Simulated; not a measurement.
# Ni on the Si site in SiO₂: how the atoms around it move

Ni on the Si site in SiO₂, a crystal with space group P3₁21: charge state +1, in a supercell of 72 atoms whose total spin moment was set to 3 μB. The atoms were relaxed with r²SCAN.

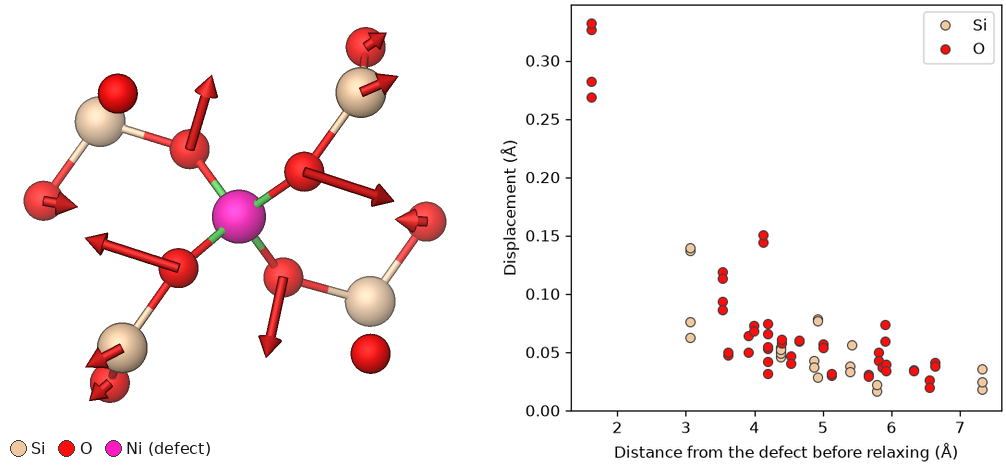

Left: the surroundings of the defect before relaxing, with arrows 5 times as long as the displacements. Right: how far each other atom moves.

The nearest neighbours of the Ni atom are four O. Their distance from it grows from 1.61 to 1.74 Å on average. Most of their motion is sideways. The largest displacement of another atom is 0.33 Å; beyond 4.9 Å, half the shortest distance between a defect and its periodic image, no atom moves by more than 0.08 Å.

The run (relaxation of atoms, r2SCAN, spin-polarised, Si23NiO48, 72 atoms, charge +1, k-mesh 1×1×1, cutoff 500 eV) took 6.4 min on 4 threads of Arm Neoverse V1, shared host.
